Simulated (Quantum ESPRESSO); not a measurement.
# Magnetic state of NiS from several starts

Does NiS prefer parallel or opposed moments, or none?

Calculated with Quantum ESPRESSO 7.5; LDA with U = 6 eV on Ni d (ortho-atomic projectors); plane waves with GBRV 1.5 LDA potentials, no spin-orbit coupling.

### 1. Starting point

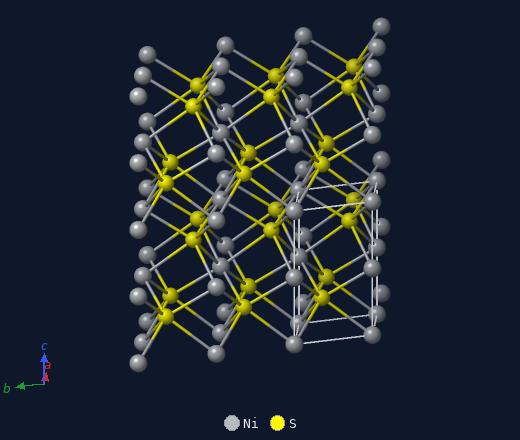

The starting structure, seen from a free direction (nickel light grey, sulfur yellow). 2×3×2 cells are drawn. Bonds to atoms that aren't drawn are left out. Some periodic images of atoms are drawn too.

The cell comes from the Crystallography Open Database.

### 2. Run 1 (ferro ++)

The signs are those of the starting moments on the seeded atoms, the atoms that are given a moment.

Contents of pw.in:

```
&CONTROL
  calculation = 'scf'
  prefix = 'pwscf'
  outdir = './tmp'
  pseudo_dir = './pseudo'
  disk_io = 'nowf'
/
&SYSTEM
  ibrav = 0
  celldm(1) = 8
  nat = 4
  ntyp = 2
  ecutwfc = 40
  ecutrho = 280
  nbnd = 35
  occupations = 'smearing'
  smearing = 'fd'
  degauss = 0.00367493
  nspin = 2
  starting_magnetization(1) = 0.1111
  starting_magnetization(2) = 0
/
&ELECTRONS
  conv_thr = 8d-09
  electron_maxstep = 150
  mixing_beta = 0.3
/
ATOMIC_SPECIES
Ni     58.6934 ni_lda_v1.4.uspp.F.UPF
S      32.0600 s_lda_v1.4.uspp.F.UPF
CELL_PARAMETERS alat
   0.8139050418763    0.0000000000000    0.0000000000000
  -0.4069525209382    0.7048624425379    0.0000000000000
   0.0000000000000    0.0000000000000    1.2767462129503
ATOMIC_POSITIONS crystal
Ni      0.0000000000    0.0000000000    0.0000000000
Ni      0.0000000000    0.0000000000    0.5000000000
S       0.3333333333    0.6666666667    0.2750000000
S       0.6666666667    0.3333333333    0.7750000000
K_POINTS automatic
8 8 4 0 0 0
HUBBARD {ortho-atomic}
U Ni-3d 6.0000
```

Run with:

```sh
$ OMP_NUM_THREADS=1 mpirun -n 2 pw.x -nk 2 -in pw.in > pw.out
```

The log of the run:

```text
Program PWSCF v.7.5 starts

     Message from routine setup:
     using ibrav=0 with symmetry is DISCOURAGED, use correct ibrav instead

     K-points division:     npool     =       2
     Subspace diagonalization in iterative solution of the eigenvalue problem:

     G-vector sticks info
     --------------------
     sticks:   dense  smooth     PW     G-vecs:    dense   smooth      PW
     Sum         823     463    151                29677    12803    2201

     Using Slab Decomposition

     bravais-lattice index     =            0
     lattice parameter (alat)  =       8.0000  a.u.
     unit-cell volume          =     375.0185 (a.u.)^3
     number of atoms/cell      =            4
     number of atomic types    =            2
     number of electrons       =        48.00
     number of Kohn-Sham states=           35
     kinetic-energy cutoff     =      40.0000  Ry
     charge density cutoff     =     280.0000  Ry
     scf convergence threshold =      8.0E-09
     mixing beta               =       0.3000
     number of iterations used =            8  plain     mixing
     Exchange-correlation=  SLA  PZ   NOGX NOGC
                           (   1   1   0   0   0   0   0)
     Hubbard projectors: ortho-atomic
     Hubbard parameters of DFT+U (Dudarev formulation) in eV:
     U(Ni-3d) =  6.0000

     Internal variables: lda_plus_u =T, lda_plus_u_kind = 0

     Internal variables: orbital_resolved =F, hub_pot_fix =F, apply_U = F

     celldm(1)=   8.000000  celldm(2)=   0.000000  celldm(3)=   0.000000
     celldm(4)=   0.000000  celldm(5)=   0.000000  celldm(6)=   0.000000

     crystal axes: (cart. coord. in units of alat)
               a(1) = (   0.813905   0.000000   0.000000 )
               a(2) = (  -0.406953   0.704862   0.000000 )
               a(3) = (   0.000000   0.000000   1.276746 )

     reciprocal axes: (cart. coord. in units 2 pi/alat)
               b(1) = (  1.228645  0.709358 -0.000000 )
               b(2) = (  0.000000  1.418717  0.000000 )
               b(3) = (  0.000000 -0.000000  0.783241 )

     PseudoPot. # 1 for Ni read from file:
     ni_lda_v1.4.uspp.F.UPF
     Pseudo is Ultrasoft + core correction, Zval = 18.0
     Generated by new atomic code, or converted to UPF format
     Using radial grid of  865 points,  6 beta functions with:
                l(1) =   0
                l(2) =   0
                l(3) =   1
                l(4) =   1
                l(5) =   2
                l(6) =   2
     Q(r) pseudized with 10 coefficients,  rinner =    0.980   0.980   0.980
                                                       0.980   0.980

     PseudoPot. # 2 for S  read from file:
     s_lda_v1.4.uspp.F.UPF
     Pseudo is Ultrasoft + core correction, Zval =  6.0
     Generated by new atomic code, or converted to UPF format
     Using radial grid of  907 points,  6 beta functions with:
                l(1) =   0
                l(2) =   0
                l(3) =   1
                l(4) =   1
                l(5) =   2
                l(6) =   2
     Q(r) pseudized with  8 coefficients,  rinner =    1.300   1.300   1.300
                                                       1.300   1.300

     atomic species   valence    mass     pseudopotential
     Ni               18.00    58.69340     Ni( 1.00)
     S                 6.00    32.06000     S ( 1.00)

     Starting magnetic structure
     atomic species   magnetization
     Ni              0.111
     S               0.000

     12 Sym. Ops. (no inversion) found ( 6 have fractional translation)

   Cartesian axes

     site n.     atom                  positions (alat units)
         1        Ni     tau(   1) = (   0.0000000   0.0000000   0.0000000  )
         2        Ni     tau(   2) = (   0.0000000   0.0000000   0.6383731  )
         3        S      tau(   3) = (  -0.0000000   0.4699083   0.3511052  )
         4        S      tau(   4) = (   0.4069525   0.2349541   0.9894783  )

     number of k points=    30  Fermi-Dirac smearing, width (Ry)=  0.0037
                       cart. coord. in units 2pi/alat
        k(    1) = (   0.0000000   0.0000000   0.0000000), wk =   0.0039062
        k(    2) = (   0.0000000   0.0000000   0.1958103), wk =   0.0078125
        k(    3) = (   0.0000000   0.0000000  -0.3916205), wk =   0.0039062
        k(    4) = (   0.0000000   0.1773396   0.0000000), wk =   0.0234375
        k(    5) = (   0.0000000   0.1773396   0.1958103), wk =   0.0468750
        [... 25 further k-points ...]

     Dense  grid:    29677 G-vectors     FFT dimensions: (  36,  36,  60)

     Smooth grid:    12803 G-vectors     FFT dimensions: (  27,  27,  48)

     Check: negative core charge=   -0.000009
     Generating pointlists ...
     new r_m :   0.2272 (alat units)  1.8175 (a.u.) for type    1
     new r_m :   0.2272 (alat units)  1.8175 (a.u.) for type    2

     Initial potential from superposition of free atoms

     starting charge      43.9999, renormalised to      48.0000

     STARTING HUBBARD OCCUPATIONS:

     =================== HUBBARD OCCUPATIONS ===================
     ------------------------ ATOM    1 ------------------------
     Tr[ns(  1)] (up, down, total) =   5.00000  3.00000  8.00000
     Atomic magnetic moment for atom   1 =   2.00000
     [... lines left out ...]
     ------------------------ ATOM    2 ------------------------
     Tr[ns(  2)] (up, down, total) =   5.00000  3.00000  8.00000
     Atomic magnetic moment for atom   2 =   2.00000
     [... lines left out ...]
     Number of occupied Hubbard levels =   16.0000

     Atomic wfc used for Hubbard projectors are orthogonalized

     Starting wfcs are   34 randomized atomic wfcs +    1 random wfcs

     Self-consistent Calculation

     iteration #  1     ecut=    40.00 Ry     beta= 0.30
     Davidson diagonalization with overlap
     ethr =  1.00E-02,  avg # of iterations =  6.4

     =================== HUBBARD OCCUPATIONS ===================
     ------------------------ ATOM    1 ------------------------
     Tr[ns(  1)] (up, down, total) =   1.33294  0.59577  1.92871
     Atomic magnetic moment for atom   1 =   0.73717
     [... lines left out ...]
     ------------------------ ATOM    2 ------------------------
     Tr[ns(  2)] (up, down, total) =   1.33294  0.59577  1.92871
     Atomic magnetic moment for atom   2 =   0.73717
     [... lines left out ...]
     Number of occupied Hubbard levels =    3.8574

     total energy              =    -705.78931244 Ry
     estimated scf accuracy    <      90.59968986 Ry

     total magnetization       =     1.38 Bohr mag/cell
     absolute magnetization    =     1.72 Bohr mag/cell

     iteration #  2     ecut=    40.00 Ry     beta= 0.30
     Davidson diagonalization with overlap
     ethr =  1.00E-02,  avg # of iterations =  3.0

     total energy              =    -732.03914743 Ry
     estimated scf accuracy    <      33.58157822 Ry

     total magnetization       =     0.13 Bohr mag/cell
     absolute magnetization    =     0.17 Bohr mag/cell

     iteration #  3     ecut=    40.00 Ry     beta= 0.30
     Davidson diagonalization with overlap
     ethr =  1.00E-02,  avg # of iterations =  2.0

     total energy              =    -732.88365758 Ry
     estimated scf accuracy    <       7.55021013 Ry

     total magnetization       =     0.36 Bohr mag/cell
     absolute magnetization    =     0.43 Bohr mag/cell

     [... further iterations left out ...]

     iteration # 34     ecut=    40.00 Ry     beta= 0.30
     Davidson diagonalization with overlap
     ethr =  5.68E-09,  avg # of iterations =  1.9

     total energy              =    -734.22386233 Ry
     estimated scf accuracy    <       0.00000192 Ry

     total magnetization       =     0.01 Bohr mag/cell
     absolute magnetization    =     0.01 Bohr mag/cell

     iteration # 35     ecut=    40.00 Ry     beta= 0.30
     Davidson diagonalization with overlap
     ethr =  4.00E-09,  avg # of iterations =  1.5

     total energy              =    -734.22386535 Ry
     estimated scf accuracy    <       0.00000003 Ry

     total magnetization       =    -0.00 Bohr mag/cell
     absolute magnetization    =     0.00 Bohr mag/cell

     iteration # 36     ecut=    40.00 Ry     beta= 0.30
     Davidson diagonalization with overlap
     ethr =  5.27E-11,  avg # of iterations =  2.5

     total energy              =    -734.22386535 Ry
     estimated scf accuracy    <          9.7E-09 Ry

     total magnetization       =    -0.00 Bohr mag/cell
     absolute magnetization    =     0.00 Bohr mag/cell

     iteration # 37     ecut=    40.00 Ry     beta= 0.30
     Davidson diagonalization with overlap
     ethr =  2.01E-11,  avg # of iterations =  2.0

     Magnetic moment per site  (integrated on atomic sphere of radius R)
     atom   1 (R=0.227)  charge= 16.4155  magn= -0.0000
     atom   2 (R=0.227)  charge= 16.4155  magn= -0.0000
     atom   3 (R=0.227)  charge=  3.8230  magn= -0.0000
     atom   4 (R=0.227)  charge=  3.8230  magn= -0.0000

     End of self-consistent calculation

     =================== HUBBARD OCCUPATIONS ===================
     ------------------------ ATOM    1 ------------------------
     Tr[ns(  1)] (up, down, total) =   4.40437  4.40441  8.80878
     Atomic magnetic moment for atom   1 =  -0.00004
     [... lines left out ...]
     ------------------------ ATOM    2 ------------------------
     Tr[ns(  2)] (up, down, total) =   4.40437  4.40441  8.80878
     Atomic magnetic moment for atom   2 =  -0.00004
     [... lines left out ...]
     Number of occupied Hubbard levels =   17.6176

     [... lines left out ...]
     the Fermi energy is    11.7004 ev

!    total energy              =    -734.22386536 Ry
     estimated scf accuracy    <          1.9E-09 Ry
     smearing contrib. (-TS)   =      -0.00159793 Ry
     internal energy E=F+TS    =    -734.22226743 Ry

     The total energy is F=E-TS. E is the sum of the following terms:
     one-electron contribution =    -527.25163485 Ry
     hartree contribution      =     288.84839570 Ry
     xc contribution           =     -87.21660971 Ry
     ewald contribution        =    -409.02215425 Ry
     Hubbard energy            =       0.41973569 Ry

     total magnetization       =    -0.00 Bohr mag/cell
     absolute magnetization    =     0.00 Bohr mag/cell

     convergence has been achieved in  37 iterations

=------------------------------------------------------------------------------=
   JOB DONE.
=------------------------------------------------------------------------------=
```

The job ended after 1.8 min (2 MPI ranks of Arm Neoverse V2, shared host; peak memory 0.29 GiB; 3.6 min of CPU time).

The spin moment in the atom's sphere vanishes on all atoms.

This step gave:

- smearing term TS: 0.02174 eV
- magnetization: 0 μB
- absolute magnetization: 0 μB
- final state: non-magnetic

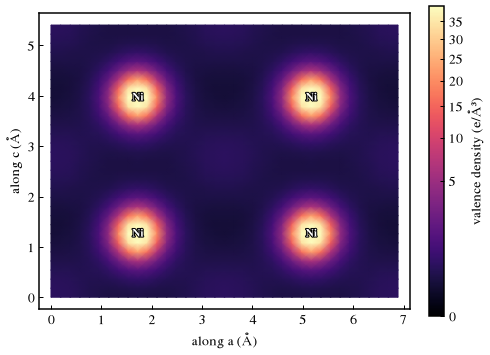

Valence density in the ac plane at fractional y = 0.000, with atoms of Ni within 0.2 Å of it. It is the smooth field of the valence electrons, not physical close to the nuclei. The map starts off the cell's origin, so that atoms lie inside it. The colour scale is stretched toward low values.

(Continued in part 2 of 3.)

[Logs and program files are shortened in this print: banners, set-up blocks, solver, clock and traceback lines can be left out without a mark of their own.]

[Logs are printed without paths, hosts, clocks, repeated set-up lines and the standing remarks that a program may print on its own settings, such as how far it seeks lower states.]

[Hosts, paths, dates, database ids (printed as entryN), source tags and the programs' standing remarks are cut or masked in the printed files.]

[Where a cell is said to come from a database of computed structures, the database is the Materials Project.]
